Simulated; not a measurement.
# Charge state +1 of H_i (antibonding, by P) in BP (F-43m), part 2 of 2

How does the lattice of BP (F-43m) respond to H_i (antibonding, by P) at charge +1, and which states lie at the filling edge? The model is a cell of 54 host atoms with 1 H put in.

Plane-wave PAW DFT, r2SCAN; relaxation and single points of a defect supercell at fixed charge in a uniform background.

So far. Step 2 (Relaxing the atoms, r2SCAN): Among the atoms that came to bonding distance: B33–H55 1.26 Å (from 1.98).

**3. Single point on the relaxed structure**

Level of this step: plane-wave PAW DFT, r2SCAN; single point of a charged defect supercell on the structure relaxed with r2SCAN; PAW set soft_1.

This run also reports how far each state near the gap is spread.

qp1.point/input.yaml reads:

```yaml
crystal:
  checkpoint: "../qp1.relax.run"
  host: checkpoint
total_charge: 1
basis:
  ecutwfc: 500
  xc_grid: 2
hamiltonian:
  xc: r2scan
  pseudopotentials: { kind: paw, paw: { folder: soft_1 } }
kpoints:
  mp_grid: { grid: [2, 2, 2], shift: [0.5, 0.5, 0.5] }
scf:
  occupations: { method: fixed }
  max_iter: 60
output:
  forces: true
  eigenvalues: true
  charged_corrections:
    epsilon: 9.31
    static_epsilon: 9.42
    defect_position: [0.189277, 0.522611, 0.522611]
  eigenstates: { localisation: true }
  populations: true
  band_densities: [{ bands: [v1, v1] }, { bands: [c1, c1] }]
  write_density: true
  write_potential: true
  volumetric_format: npy
  elf: true
checkpoint:
  read: "../qp1.relax.run"
  write: "../qp1.point.run"
  compress: false
  write_wavefunctions: false
  write_every: 100000
```

Command:

```console
> dft run input.yaml --threads 4 --pin off --max-ram 7536MiB --backend cpu --events-out ev --progress --plain --runs-dir out
```

Numbers of over 12 decimals in the logs are rounded to 6 here.

The program printed:

```text
[...]
crystal.checkpoint: the structure is that of <dir>, a `relax` run, at its step 12: its result, under r2scan at a charge of 1 e; 55 atoms read, 0 with a starting moment; crystal.structure_sha256 for this input is
[...]
Crystal: 55 atoms, lattice volume = 602.196 Å³
Basis set: ecut = 500 eV, 15353 PW (Γ), exchange–correlation on 144×144×144 points (8 copies of the dense FFT grid, shifted against one another)
Bands: 163, of which v1, the nominal top of the filled ones, is band 108 counted from 1 (107 counted from 0)
Symmetry: 1 space group operations
[...]
k-points: 4 of 8 (time reversal used)
[...]
SCF iter   1: F=—  HF=-24773.634726 eV  |F-HF|=—  |Δ(HF+E_count)|=         —  Δρ=5.47e-7  dr2=1.62e-9  dr2_τ=3.40e-11  ethr=2.38e-12  ⟨swp⟩=3.0  Hψ=1534  notcnv=0
[...]
SCF iter   2: F=-24773.634726 eV  HF=-24773.634726 eV  |F-HF|=4.73e-10  |Δ(HF+E_count)|=  7.31e-10  Δρ=3.48e-7  dr2=6.38e-10  dr2_τ=1.23e-11  ethr=1.00e-12  ⟨swp⟩=7.0  Hψ=2887  notcnv=0
SCF 1 converged in 2 iterations: F = -24773.634726 eV  dr2 = 6.38e-10
[...]
SCF converged after 2 iterations
Free energy (F): -24773.634726 eV
[...]
Internal energy: -24773.634726 eV  (E = F + TS)
E sigma→0 (E₀):  -24773.634726 eV
Fermi energy:    9.612243 eV
[...]
--- Forces (eV/Å), atoms counted from 1 ---
  atom   1  B      0.00055239    -0.00069654     0.00030915
  atom   2  P     -0.00122255    -0.00028406     0.00087551
  [... 1 atom left out ...]
  atom   4  P      0.00015263    -0.00087982    -0.00037969
  [... 3 atoms left out ...]
  atom   8  P     -0.00071606    -0.00122266     0.00027928
  [... 1 atom left out ...]
  atom  10  P     -0.00155790    -0.00273715    -0.00031750
  [... 4 atoms left out ...]
  atom  15  B      0.00013223     0.00002446     0.00002530
  [... 1 atom left out ...]
  atom  17  B      0.00086357     0.00138724    -0.00030130
  [... 9 atoms left out ...]
  atom  27  B     -0.00035320     0.00004704     0.00060842
  [... 1 atom left out ...]
  atom  29  B      0.00111561     0.00154576    -0.00001473
  [... 3 atoms left out ...]
  atom  33  B      0.00002957     0.00030185    -0.00018995
  [... 12 atoms left out ...]
  atom  46  P     -0.00090352    -0.00040758    -0.00005974
  [... 8 atoms left out ...]
  atom  55  H      0.00129849     0.00215029     0.00036615
  max |Σ_I F_I| component: 4.32e-3 eV/Å
--- Charged-cell corrections in eV (Makov–Payne, q = +1.000 e, ε = 9.310 of the electrons, 9.420 with the ions) ---
[...]
E_corr1          = +0.264504  (monopole, q²α_M/2εL)
  F Makov-Payne    = n/a  (the rows are of the electrons' constant alone; dft place-levels tells what screens the charge)
[...]
--- Band table (eV) ---
[...]
[... further k-points left out ...]
--- Löwdin populations: 55 sites ---
  site symbol       q [e]
     0      B      3.6643
     1      P      4.2462
  [... 1 atom left out ...]
     3      P      4.2555
  [... 3 atoms left out ...]
     7      P      4.2224
  [... 1 atom left out ...]
     9      P      4.1443
  [... 4 atoms left out ...]
    14      B      3.6664
  [... 1 atom left out ...]
    16      B      3.6750
  [... 9 atoms left out ...]
    26      B      3.6664
  [... 1 atom left out ...]
    28      B      3.6756
  [... 3 atoms left out ...]
    32      B      3.5170
  [... 12 atoms left out ...]
    45      P      4.2560
  [... 8 atoms left out ...]
    54      H      0.8707
  spilling = 0.008535 (of n_electrons = 216.000000)
--- Band densities, each state counted as filled ---
  window                                       electrons  max residual (eV)  cut levels
  bands: [v1, v1]                               2.000000             2.4e-9           0
  bands: [c1, c1]                               2.000000             1.6e-5           0
```

It took 7.6 s on 4 threads of AMD EPYC 9R45, shared host; peak memory 2.6 GiB.

States next to the filling edge at the first k-point, on the run's own zero (eigenstates.tsv). The participation number counts the atoms that a state is spread over, of 55; bands count from 0.

```tsv
spin	band	energy (eV)	occupation	participation	largest share on	share
both	102	8.298	2.00	48.0	B23	0.03
both	103	8.631	2.00	53.2	B43	0.02
both	104	8.634	2.00	52.9	B7	0.02
both	105	8.845	2.00	52.5	B7	0.03
both	106	9.601	2.00	52.4	B37	0.03
both	107	9.612	2.00	52.6	B37	0.02
both	108	11.130	0.00	18.4	P10	0.17
both	109	11.552	0.00	48.8	H55	0.04
both	110	11.716	0.00	53.9	P8	0.02
both	111	11.809	0.00	48.2	B33	0.03
both	112	11.977	0.00	49.4	B33	0.04
```

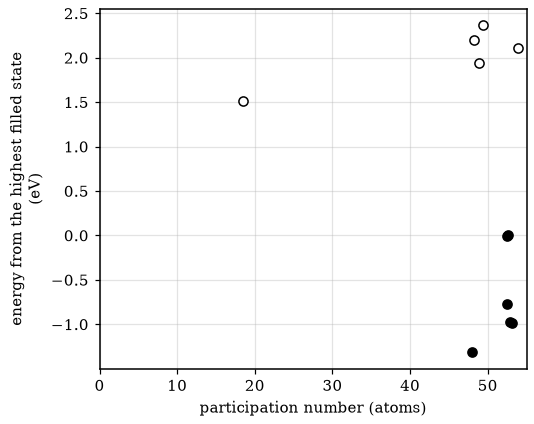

States next to the filling edge at the first k-point: energy against spread. Filled marks are occupied, open marks empty.

Under r2SCAN at the first k-point of a 2×2×2 shifted mesh, the highest filled state is spread over 53 of 55 atoms, and the lowest empty one, 1.52 eV above it, is spread over 18 of 55 atoms.

Valence electrons by atom (Löwdin), nearest atoms first, with the excess over far atoms of the same element, which can also hold differences between inequivalent host sites (the log counts sites from 0):

```tsv
atom	distance from the centre (Å)	electrons	excess
H55	0.86	0.871	-
P10	1.51	4.144	-0.100
B29	2.03	3.676	0.013
B17	2.03	3.675	0.012
B33	2.11	3.517	-0.146
P4	2.16	4.255	0.011
P46	2.17	4.256	0.012
P8	2.27	4.222	-0.022
```

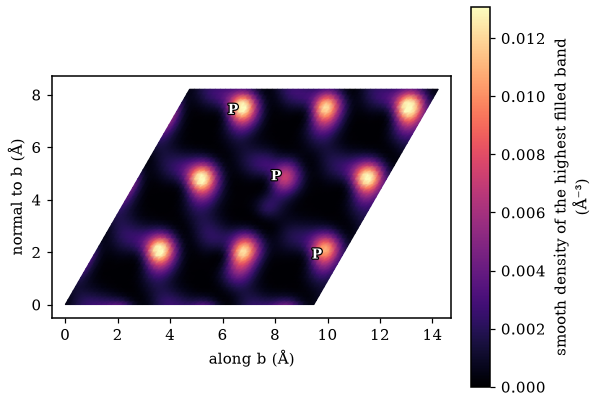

Smooth density of the highest filled band in the bc plane at fractional x = 0.189, through the centre, with atoms of P within 0.45 Å of it.

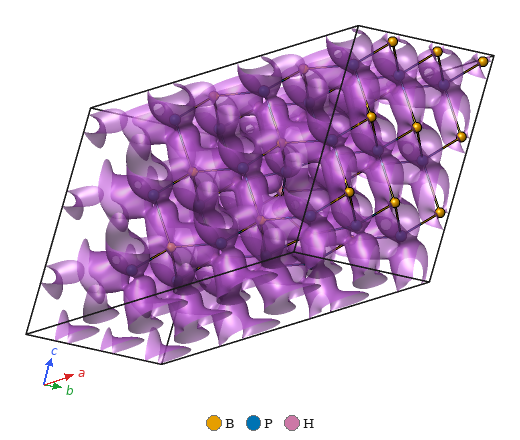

Surface of smooth density of the highest filled band = 0.0048 Å⁻³, which holds about 70 % of the integral of its size.

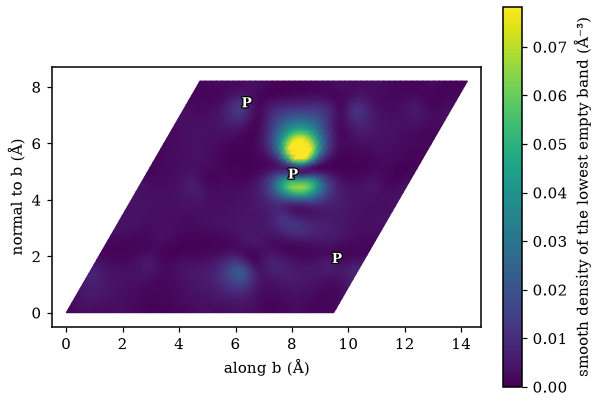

Smooth density of the lowest empty band in the bc plane at fractional x = 0.189, through the centre, with atoms of P within 0.45 Å of it.

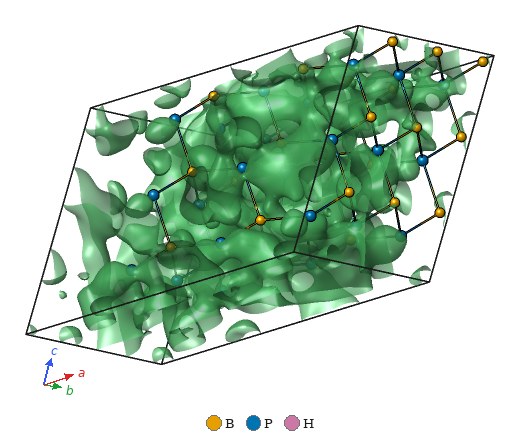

Surface of smooth density of the lowest empty band = 0.0028 Å⁻³, which holds about 70 % of the integral of its size.

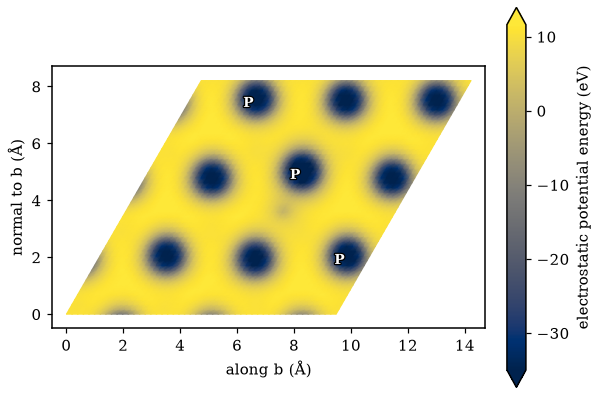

Electrostatic potential energy in the bc plane at fractional x = 0.189, through the centre, with atoms of P within 0.45 Å of it. With pseudopotentials it is smooth inside the atoms' cores, unlike the true potential.

From the caveats of place-levels on the r2SCAN run of this state at a 2×2×2 shifted mesh, each cut to its opening words:

- charge +1: it parts from the run at its places by a charge that spreads by about 2.6 Å along one vector (1.3 Å or more is wide), by its potential at epsilon 9.31, taken [...]

**4. Summary of results**

```
charge                                                                 : +1
total moment                                                           : none, the run has no spin polarisation
energy gained in the first finished relaxation of this state as set up : 3.03 eV, from the start as set up
largest displacement from the places given at the start                : 0.86 Å
neighbours of H55                                                      : B 1.26, P 1.51, P 1.97, B 2.40, B 2.42, B 2.69, B 2.71, P 2.73, P 2.74 Å
highest filled state at the first k-point                              : spread over 53 of 55 atoms
lowest empty state at the first k-point                                : 1.52 eV above it, spread over 18 of 55 atoms
```

What this shows: At charge +1 the cell relaxes by 3.03 eV from its start (a figure that depends in part on that start) in its first finished relaxation; after the last one (r2SCAN) atoms stand up to 0.86 Å from the places given at the start; at the first k-point the highest filled state is spread over 53 of 55 atoms and the lowest empty one lies 1.52 eV above it. place-levels (r2SCAN) holds charge +1 at 0 μB, and puts (+1/0) at 0.73 eV (no change of the lowest state) above the valence top, with a gap of 1.34 eV. The energy fell by 3.031 eV from the randomly displaced start; against the sites as typed, H55 ends farthest off, by 0.86 Å. H55 ends 0.86 Å from where it was put, so the defect's name tells the start alone. Against a neutral run at the same places, place-levels reads the difference in charge as wide (2.55 Å where it is widest against the cell, wide from 1.34 Å); the carrier so read can be that of either run. Keep in mind: r2SCAN makes the gap too small and tends to spread out bound carriers.

[Logs are printed without paths, hosts, clocks, repeated set-up lines and the standing remarks that a program may print on its own settings, such as how far it seeks lower states.]

[Hosts, paths, dates, database ids (printed as entryN), source tags and the programs' standing remarks are cut or masked in the printed files.]

[A defect's name tells the site on which it was built; relaxed atoms can leave that site.]

[For some hosts the program warned that the k-mesh of the response run may be too coarse for force constants and the static dielectric constant; such warnings are not shown here.]
